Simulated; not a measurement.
# The gap of BaZrO₃ as spectra show it

BaZrO₃ in the cubic space group Pm3̄m; a = 4.191 Å. Computed with PBE and spin–orbit coupling (a plane-wave cutoff of 420 eV and 6 × 6 × 6 k-points); the density of states was taken on 10 × 10 × 10 k-points. Each shell's density of states is weighted with its atomic cross section and broadened (Gaussian of 0.35 eV, Lorentzian of 0.2 eV growing by 0.03 eV per eV of depth). The inverse spectrum is the broadened density of empty states without matrix elements.

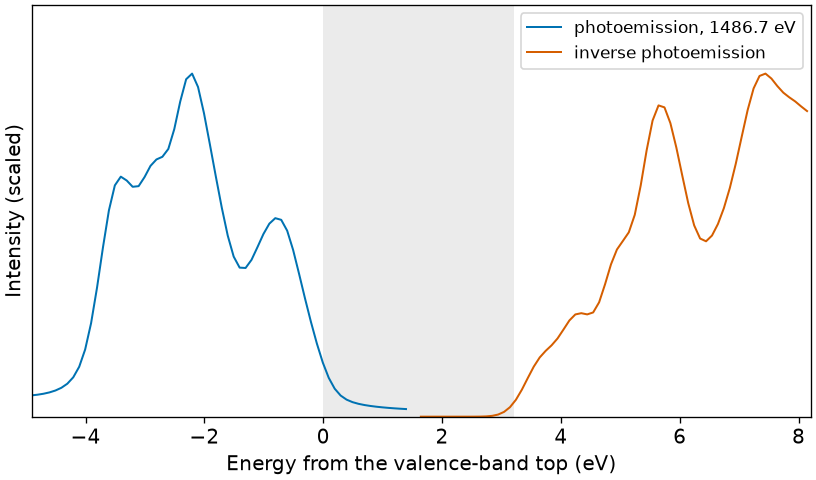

The levels leave a gap of 3.2 eV (shaded). Read at a tenth of each curve's maximum in the plot, the two spectra stand 3.3 eV apart: broadening carries the photoemission edge 0.1 eV into the gap and the inverse spectrum sets in 0.2 eV above the lowest empty state, since few states lie there. By the density of states the highest filled states are almost purely O 2p (94 %); the lowest empty ones are mainly Zr 4d (83 %). Weighted with their cross sections, the filled states in the plot are a mix of Zr 4d (48 %) and O 2p (43 %).

PBE as a rule gives too small a gap.

The run (SCF, bands and DOS, PBE, spin-orbit, BaZrO3, 5 atoms, k-mesh 6×6×6, cutoff 420 eV, dense mesh 10×10×10) took 1.7 min on 2 threads of Arm Neoverse V2, shared host.
